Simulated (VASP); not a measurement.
## MgZrF$_{6}$: geometry relaxation (part 1 of 2)

The run: geometry relaxation of MgZrF$_{6}$ (Fm-3m, 8 atoms in the cell). Method and program: Kohn-Sham DFT of a periodic cell, PBEsol, VASP PAW PBE potentials, recommended, no spin polarisation (VASP 6.6.1).

The structure derives from a Materials Project entry.

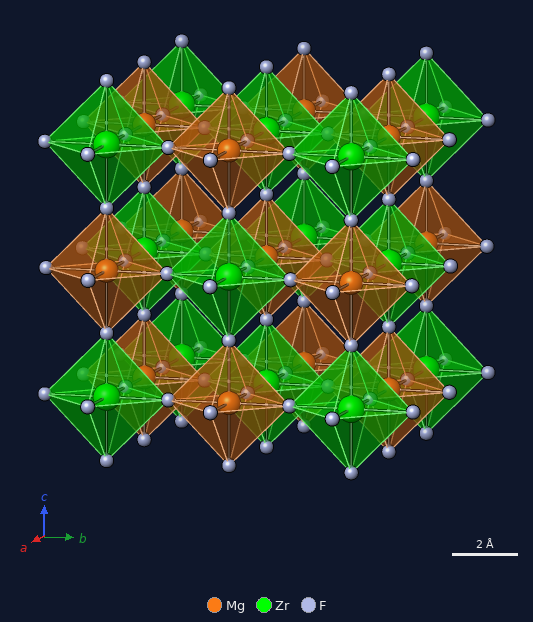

Fig. 1: The starting structure (polyhedral view of the cell 4 times as large as that of the calculation, set on its symmetry axes, seen slightly off an axis; polyhedra are completed across the faces of the cell). An atom can appear more than once, as a periodic image.

INCAR
```
PREC = Accurate ; ENCUT = 600
EDIFF = 1E-6 ; ISMEAR = 1
SIGMA = 0.05 ; LREAL = F
LASPH = T ; NELM = 100
ALGO = Fast ; ISIF = 8
LWAVE = F ; LCHARG = F
GGA = PS ; IBRION = 2
NSW = 80 ; EDIFFG = -0.01
```

KPOINTS
```
regular mesh
0
Gamma
  5 5 5
```

POSCAR
```
MgZrF6
1.0
    0.0000000000      3.9880170000      3.9880170000
    3.9880170000      0.0000000000      3.9880170000
    3.9880170000      3.9880170000      0.0000000000
Mg Zr F
1 1 6
Direct
    0.5000000000      0.5000000000      0.5000000000
    0.0000000000      0.0000000000      0.0000000000
    0.7476230000      0.2523770000      0.2523770000
    0.2523770000      0.7476230000      0.7476230000
    0.2523770000      0.7476230000      0.2523770000
    0.7476230000      0.2523770000      0.7476230000
    0.2523770000      0.2523770000      0.7476230000
    0.7476230000      0.7476230000      0.2523770000
```

Run on 1 thread of Intel Xeon (Granite Rapids), 192 GiB of memory available, shared host.

Launch command:
```bash
cat potpaw_PBE.64/Mg/POTCAR potpaw_PBE.64/Zr_sv/POTCAR potpaw_PBE.64/F/POTCAR > POTCAR
mpirun -np 1 vasp_std > vasp.out
```

OSZICAR
```
N       E                     dE             d eps       ncg     rms          rms(c)
DAV:   1     0.558890983930E+03    0.55889E+03   -0.34200E+04   660   0.180E+03
DAV:   2    -0.224159467423E+02   -0.58131E+03   -0.57529E+03   847   0.429E+02
DAV:   3    -0.563089599847E+02   -0.33893E+02   -0.33835E+02   813   0.113E+02
DAV:   4    -0.579903284397E+02   -0.16814E+01   -0.16795E+01  1085   0.162E+01
DAV:   5    -0.580014187033E+02   -0.11090E-01   -0.11090E-01   772   0.141E+00    0.293E+01
RMM:   6    -0.519871609175E+02    0.60143E+01   -0.23246E+01   667   0.263E+01    0.140E+01
RMM:   7    -0.520749126222E+02   -0.87752E-01   -0.26772E+00   750   0.712E+00    0.639E+00
RMM:   8    -0.520895634181E+02   -0.14651E-01   -0.61269E-01   746   0.494E+00    0.777E-01
RMM:   9    -0.521015363859E+02   -0.11973E-01   -0.22263E-01   803   0.186E+00    0.468E-01
RMM:  10    -0.521075728592E+02   -0.60365E-02   -0.72243E-02   813   0.121E+00    0.253E-01
RMM:  11    -0.521086803532E+02   -0.11075E-02   -0.30921E-02   799   0.753E-01    0.204E-01
RMM:  12    -0.521099626553E+02   -0.12823E-02   -0.12620E-02   874   0.349E-01    0.281E-01
RMM:  13    -0.521101832854E+02   -0.22063E-03   -0.44451E-03   861   0.230E-01    0.215E-01
RMM:  14    -0.521102823208E+02   -0.99035E-04   -0.16460E-03   878   0.153E-01    0.172E-01
RMM:  15    -0.521103422934E+02   -0.59973E-04   -0.78877E-04   892   0.926E-02    0.167E-01
RMM:  16    -0.521103616556E+02   -0.19362E-04   -0.31546E-04   860   0.693E-02    0.133E-01
RMM:  17    -0.521103631673E+02   -0.15117E-05   -0.14149E-04   805   0.475E-02    0.106E-01
RMM:  18    -0.521103647360E+02   -0.15687E-05   -0.65672E-05   754   0.350E-02    0.836E-02
RMM:  19    -0.521103598379E+02    0.48981E-05   -0.50955E-05   855   0.463E-02    0.262E-02
RMM:  20    -0.521103608219E+02   -0.98402E-06   -0.12114E-05   662   0.165E-02    0.150E-02
RMM:  21    -0.521103615730E+02   -0.75113E-06   -0.79825E-06   611   0.158E-02
   1 F= -.52110362E+02 E0= -.52110552E+02  d E =-.521104E+02
       N       E                     dE             d eps       ncg     rms          rms(c)
DAV:   1    -0.521201553866E+02   -0.97946E-02   -0.20548E+00   795   0.106E+01    0.147E+00
RMM:   2    -0.521108844780E+02    0.92709E-02   -0.69294E-02   660   0.177E+00    0.726E-01
RMM:   3    -0.521104592401E+02    0.42524E-03   -0.76634E-03   672   0.598E-01    0.239E-01
RMM:   4    -0.521103888939E+02    0.70346E-04   -0.11211E-03   761   0.214E-01    0.274E-02
RMM:   5    -0.521104218200E+02   -0.32926E-04   -0.32175E-04   812   0.871E-02    0.289E-02
RMM:   6    -0.521104331263E+02   -0.11306E-04   -0.90094E-05   844   0.370E-02    0.316E-02
RMM:   7    -0.521104418197E+02   -0.86934E-05   -0.86801E-05   773   0.475E-02    0.751E-02
RMM:   8    -0.521104646875E+02   -0.22868E-04   -0.25287E-04   907   0.109E-01    0.424E-02
RMM:   9    -0.521104554923E+02    0.91951E-05   -0.19096E-05   719   0.288E-02    0.173E-02
RMM:  10    -0.521104549080E+02    0.58429E-06   -0.12338E-05   594   0.187E-02    0.984E-03
RMM:  11    -0.521104543581E+02    0.54998E-06   -0.55923E-06   537   0.110E-02
   2 F= -.52110454E+02 E0= -.52110643E+02  d E =-.927851E-04
       N       E                     dE             d eps       ncg     rms          rms(c)
DAV:   1    -0.521143079846E+02   -0.38531E-02   -0.49498E-01   718   0.521E+00    0.725E-01
RMM:   2    -0.521120346266E+02    0.22734E-02   -0.15578E-02   660   0.850E-01    0.357E-01
RMM:   3    -0.521119382605E+02    0.96366E-04   -0.19603E-03   672   0.301E-01    0.112E-01
RMM:   4    -0.521119182282E+02    0.20032E-04   -0.25817E-04   760   0.104E-01    0.151E-02
RMM:   5    -0.521119245247E+02   -0.62965E-05   -0.75676E-05   804   0.424E-02    0.135E-02
RMM:   6    -0.521119264206E+02   -0.18959E-05   -0.21919E-05   652   0.185E-02    0.130E-02
RMM:   7    -0.521119244779E+02    0.19427E-05   -0.26400E-05   764   0.319E-02    0.116E-02
RMM:   8    -0.521119264440E+02   -0.19661E-05   -0.78209E-06   563   0.152E-02    0.884E-04
RMM:   9    -0.521119268596E+02   -0.41559E-06   -0.37590E-06   434   0.775E-03
   3 F= -.52111927E+02 E0= -.52112117E+02  d E =-.156529E-02
       N       E                     dE             d eps       ncg     rms          rms(c)
DAV:   1    -0.521131645557E+02   -0.12381E-02   -0.53430E-02   724   0.173E+00    0.278E-01
RMM:   2    -0.521121264033E+02    0.10382E-02   -0.43415E-03   692   0.418E-01    0.697E-02
RMM:   3    -0.521120586735E+02    0.67730E-04   -0.68340E-04   705   0.158E-01    0.227E-02
RMM:   4    -0.521120530708E+02    0.56027E-05   -0.10035E-04   744   0.550E-02    0.210E-02
RMM:   5    -0.521120541381E+02   -0.10673E-05   -0.22730E-05   746   0.240E-02    0.754E-03
RMM:   6    -0.521120539077E+02    0.23038E-06   -0.65526E-06   495   0.128E-02
   4 F= -.52112054E+02 E0= -.52112245E+02  d E =-.127048E-03
```

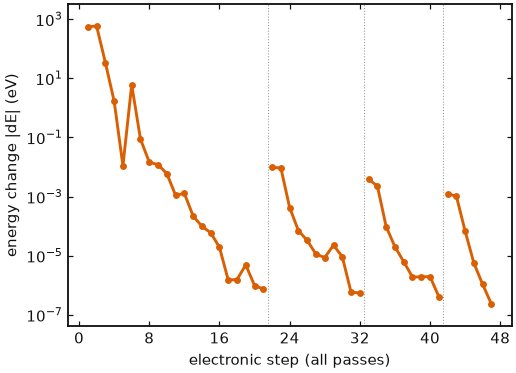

Fig. 2: Convergence of the self-consistent field: energy change |dE| against the electronic step. Each stretch between dotted lines is the SCF of one geometry step of a relaxation. The 4 ionic steps take 6 to 21 electronic steps each. The density is held fixed in the first few steps, and dE rises again when its update begins.

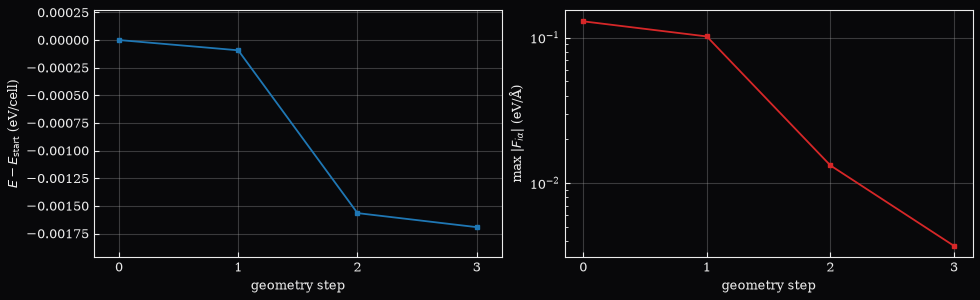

Fig. 3: Progress of the relaxation, step by step (steps are counted from 0). The atoms keep their places relative to the cell (all moves are under 0.005 Å). Cell: a = b = c 7.976 → 7.973 Å (0.0 %). Volume −0.1 %. Among the contacts that change: Zr2–F3 2.013 → 2.008 Å. The space group stays Fm-3m (No. 225). Over 3 geometry steps the energy falls by 1.7 meV per cell of the calculation. The largest force component goes from 0.13 to 0.0037 eV/Å. (Atoms are counted from 1 in the order of the input.)

Parts of OUTCAR
```
PREC = Accurate
   ENCUT = 600
   EDIFF = 1E-6
   ISMEAR = 1
   LREAL = F
   LASPH = T
   NELM = 100
   ISIF = 8
   GGA = PS
   IBRION = 2
   NSW = 80
   EDIFFG = -0.01

 ion  position               nearest neighbor table
   1  0.500  0.500  0.500-   3 1.98   4 1.98   5 1.98   6 1.98   7 1.98   8 1.98
   2  0.000  0.000  0.000-   3 2.01   4 2.01   5 2.01   6 2.01   7 2.01   8 2.01
   3  0.748  0.252  0.252-   1 1.98   2 2.01
   4  0.252  0.748  0.748-   1 1.98   2 2.01
   5  0.252  0.748  0.252-   1 1.98   2 2.01
   6  0.748  0.252  0.748-   1 1.98   2 2.01
   7  0.252  0.252  0.748-   1 1.98   2 2.01
   8  0.748  0.748  0.252-   1 1.98   2 2.01

  LATTYP: Found a face centered cubic cell.
 ALAT       =     7.9760340000

  Lattice vectors:

 A1 = (   0.0000000000,   3.9880170000,   3.9880170000)
 A2 = (   3.9880170000,   0.0000000000,   3.9880170000)
 A3 = (   3.9880170000,   3.9880170000,   0.0000000000)

Analysis of symmetry for initial positions (statically):
=====================================================================
 Subroutine PRICEL returns:
 Original cell was already a primitive cell.

 Routine SETGRP: Setting up the symmetry group for a
 face centered cubic supercell.

 Subroutine GETGRP returns: Found 48 space group operations
 (whereof 48 operations were pure point group operations)
 out of a pool of 48 trial point group operations.

The static configuration has the point symmetry O_h .

Analysis of symmetry for dynamics (positions and initial velocities):
=====================================================================
 Subroutine PRICEL returns:
 Original cell was already a primitive cell.

 Routine SETGRP: Setting up the symmetry group for a
 face centered cubic supercell.

 Subroutine GETGRP returns: Found 48 space group operations
 (whereof 48 operations were pure point group operations)
 out of a pool of 48 trial point group operations.

The dynamic configuration has the point symmetry O_h .

 Subroutine INISYM returns: Found 48 space group operations
 (whereof 48 operations are pure point group operations),
 and found     1 'primitive' translations

----------------------------------------------------------------------------------------

                                     Primitive cell

  volume of cell :     126.8531

  direct lattice vectors                    reciprocal lattice vectors
     0.000000000  3.988017000  3.988017000    -0.125375594  0.125375594  0.125375594
     3.988017000  0.000000000  3.988017000     0.125375594 -0.125375594  0.125375594
     3.988017000  3.988017000  0.000000000     0.125375594  0.125375594 -0.125375594

  length of vectors
     5.639907728  5.639907728  5.639907728     0.217156899  0.217156899  0.217156899

  position of ions in fractional coordinates (direct lattice)
     0.500000000  0.500000000  0.500000000
     0.000000000  0.000000000  0.000000000
     0.747623000  0.252377000  0.252377000
     0.252377000  0.747623000  0.747623000
     0.252377000  0.747623000  0.252377000
     0.747623000  0.252377000  0.747623000
     0.252377000  0.252377000  0.747623000
     0.747623000  0.747623000  0.252377000

  ion indices of the primitive-cell ions
   primitive index   ion index
                 1           1
                 2           2
                 3           3
                 4           4
                 5           5
                 6           6
                 7           7
                 8           8

----------------------------------------------------------------------------------------

 KPOINTS: regular mesh

Automatic generation of k-mesh.
 Grid dimensions read from file:
 generate k-points for:    5    5    5

 Generating k-lattice:

  Cartesian coordinates                     Fractional coordinates (reciprocal lattice)
    -0.025075119  0.025075119  0.025075119     0.200000000  0.000000000  0.000000000
     0.025075119 -0.025075119  0.025075119     0.000000000  0.200000000  0.000000000
     0.025075119  0.025075119 -0.025075119     0.000000000  0.000000000  0.200000000

  Length of vectors
     0.043431380  0.043431380  0.043431380

  Shift w.r.t. Gamma in fractional coordinates (k-lattice)
     0.000000000  0.000000000  0.000000000

 Subroutine IBZKPT returns following result:
 ===========================================

 Found     10 irreducible k-points:

 Following reciprocal coordinates:
            Coordinates               Weight
  0.000000  0.000000  0.000000      1.000000
  0.200000  0.000000  0.000000      8.000000
  0.400000  0.000000  0.000000      8.000000
  0.200000  0.200000  0.000000      6.000000
  0.400000  0.200000  0.000000     24.000000
 -0.400000  0.200000  0.000000     24.000000
 -0.200000  0.200000  0.000000     12.000000
  0.400000  0.400000  0.000000      6.000000
 -0.400000  0.400000  0.000000     12.000000
 -0.400000  0.400000  0.200000     24.000000
   k-points           NKPTS =     10   k-points in BZ     NKDIM =     10   number of bands    NBANDS=     33
   number of dos      NEDOS =    301   number of ions     NIONS =      8
   total plane-waves  NPLWV = 110592
   dimension x,y,z NGX =    48 NGY =   48 NGZ =   48
   dimension x,y,z NGXF=    96 NGYF=   96 NGZF=   96
   ions per type =               1   1   6
   NGX,Y,Z   is equivalent  to a cutoff of  14.15, 14.15, 14.15 a.u.
   NGXF,Y,Z  is equivalent  to a cutoff of  28.30, 28.30, 28.30 a.u.
 SYSTEM =  unknown system
   PREC   = accura    normal or accurate (medium, high low for compatibility)
   ISTART =      0    job   : 0-new  1-cont  2-samecut
   ICHARG =      2    charge: 1-file 2-atom 10-const
   ISPIN  =      1    spin polarized calculation?
   LNONCOLLINEAR =      F non collinear calculations
   LSORBIT =      F    spin-orbit coupling
   LASPH  =      T    aspherical Exc in radial PAW
   ENCUT  =  600.0 eV  44.10 Ry    6.64 a.u.  11.26 11.26 11.26*2*pi/ulx,y,z
   NELM   =    100;   NELMIN=  2; NELMDL= -5     # of ELM steps
   EDIFF  = 0.1E-05   stopping-criterion for ELM
   LREAL  =      F    real-space projection
   EDIFFG = -.1E-01   stopping-criterion for IOM
   NSW    =     80    number of steps for IOM
   IBRION =      2    ionic relax: 0-MD 1-quasi-New 2-CG
   NFREE  =      1    steps in history (QN), initial steepest desc. (CG)
   ISIF   =      8    stress and relaxation
   ISYM   =      2    0-nonsym 1-usesym 2-fastsym
   POTIM  = 0.5000    time-step for ionic-motion
   TEBEG  =    0.0;   TEEND  =   0.0 temperature during run
   PSTRESS=    0.0 pullay stress
   NELECT =      56.0000    total number of electrons
   NUPDOWN=      -1.0000    fix difference up-down
   EMIN   =  10.00;   EMAX   =-10.00  energy-range for DOS
   EFERMI =   0.00;   METHOD = LEGACY
   ISMEAR =     1;   SIGMA  =   0.05  broadening in eV -4-tet -1-fermi 0-gaus
   EFERMI_NEDOS =   21; number of points for ismear=-14 and -15
   IALGO  =     68    algorithm
   IMIX   =      4    mixing-type and parameters
     AMIX     =   0.40;   BMIX     =  1.00
     AMIX_MAG =   1.60;   BMIX_MAG =  1.00
  volume/ion in A,a.u.               =      15.86       107.01
  Fermi-wavevector in a.u.,A,eV,Ry     =   1.246533  2.355606 21.141344  1.553845
  Thomas-Fermi vector in A             =   2.380706
   LORBIT       =      0    0 simple, 1 ext, 2 COOP (PROOUT), +10 PAW based schemes
   GGA     = PS    functional components
   LHFCALC =     F    Hartree Fock is set to
   AEXX    =    0.0000 exact exchange contribution
   IVDW    =     0    specifies the selected vdW correction
   LEPSILON=     F    determine dielectric tensor
   LRPA    =     F    only Hartree local field effects (RPA)
 conjugate gradient relaxation of ions
 non-spin polarized calculation
 RMM-DIIS sequential band-by-band and
 Methfessel and Paxton  Order N= 1 SIGMA  =   0.05
  energy-cutoff  :      600.00
  volume of cell :      126.85
 maximum number of plane-waves:      4279
 NGX is ok and might be reduce to    48
   NGX = 23   NGY = 23   NGZ = 23

--------------------------------------- Ionic step        1  -------------------------------------------

 number of electron      56.0000003 magnetization

 Free energy of the ion-electron system (eV)
  ---------------------------------------------------
  ext. energy  EPLUGINS =         0.00000000
  ---------------------------------------------------
  free energy    TOTEN  =       -52.11036157 eV

  energy without entropy =      -52.11093292  energy(sigma->0) =      -52.11055202

------------------------ aborting loop because EDIFF is reached ----------------------------------------

  FORCE on cell =-STRESS in cart. coord.  units (eV):
  Direction    XX          YY          ZZ          XY          YZ          ZX
  --------------------------------------------------------------------------------------
  -------------------------------------------------------------------------------------
  Total       -0.2678996     -0.2678996     -0.2678996      0.0000000      0.0000000      0.0000000
  in kB       -3.3836208     -3.3836208     -3.3836208      0.0000000      0.0000000      0.0000000
  external PRESSURE =      -3.3836208 kB  Pullay stress =       0.0000000 kB

 VOLUME and BASIS-vectors are now :
 -----------------------------------------------------------------------------
  energy-cutoff  :      600.00
  volume of cell :      126.85
      direct lattice vectors                 reciprocal lattice vectors
     0.000000000  3.988017000  3.988017000    -0.125375594  0.125375594  0.125375594
     3.988017000  0.000000000  3.988017000     0.125375594 -0.125375594  0.125375594
     3.988017000  3.988017000  0.000000000     0.125375594  0.125375594 -0.125375594

 POSITION                                       TOTAL-FORCE (eV/Angst)
 -----------------------------------------------------------------------------------
      3.98802      3.98802      3.98802         0.000000      0.000000      0.000000
      0.00000      0.00000      0.00000         0.000000     -0.000000      0.000000
      2.01297      3.98802      3.98802        -0.129396      0.000000      0.000000
      5.96307      3.98802      3.98802         0.129396      0.000000      0.000000
      3.98802      2.01297      3.98802         0.000000     -0.129396      0.000000
      3.98802      5.96307      3.98802         0.000000      0.129396      0.000000
      3.98802      3.98802      2.01297         0.000000      0.000000     -0.129396
      3.98802      3.98802      5.96307         0.000000      0.000000      0.129396
 -----------------------------------------------------------------------------------
    total drift:                                0.000000      0.000000      0.000000

  FREE ENERGIE OF THE ION-ELECTRON SYSTEM (eV)
  ---------------------------------------------------
  free  energy   TOTEN  =       -52.1103615730 eV

  energy  without entropy=      -52.1109329200  energy(sigma->0) =      -52.11055202
```

Run time: the PBEsol cell relaxation behind this (8 atoms in its input) needed 2.2 min (wall time) on one MPI rank of Intel Xeon 6975P-C (Granite Rapids). The machine was shared, so the time is rough.
